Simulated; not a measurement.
# Atomic motion in the optical modes of CaMn₂As₂

CaMn₂As₂, trigonal, space group P3̄m1 (No. 164). Drawn are two of the zone-centre modes. The arrows give direction and relative size of each atom's displacement. Modes computed with PBEsol by linear response (a plane-wave cutoff of 420 eV and 12 × 12 × 6 k-points), at the computed lattice constants.

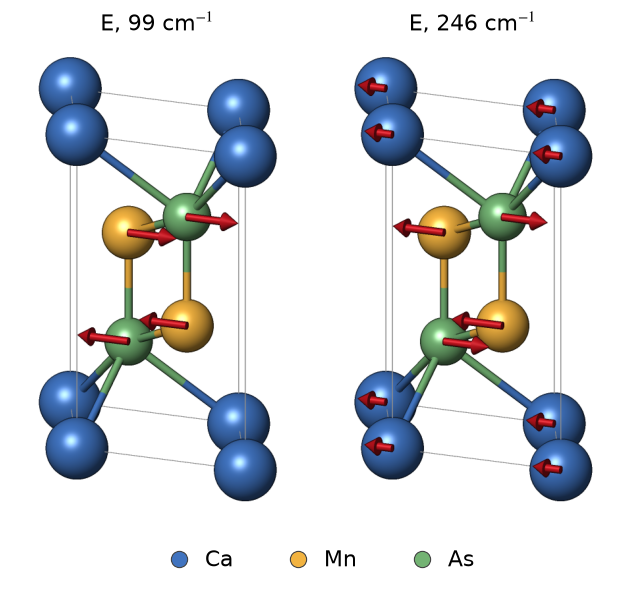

The E mode at 99 cm⁻¹ is twofold, so the motion can also point elsewhere; in it the Ca atom stays at rest and the Mn atoms and the As atoms move. The E mode at 246 cm⁻¹ is twofold, so the motion can also point elsewhere; in it As has 49 % of the kinetic energy.

The run is spin-polarised and antiferromagnetic; other magnetic orders weren't compared here.

Run time: 15 s on 1 × NVIDIA GB200 (shared by up to 2 runs) with 16 threads of Arm Neoverse V2, shared host (DFPT phonons, PBEsol, spin-polarised, CaMn2As2, 5 atoms, k-mesh 12×12×6, cutoff 420 eV).
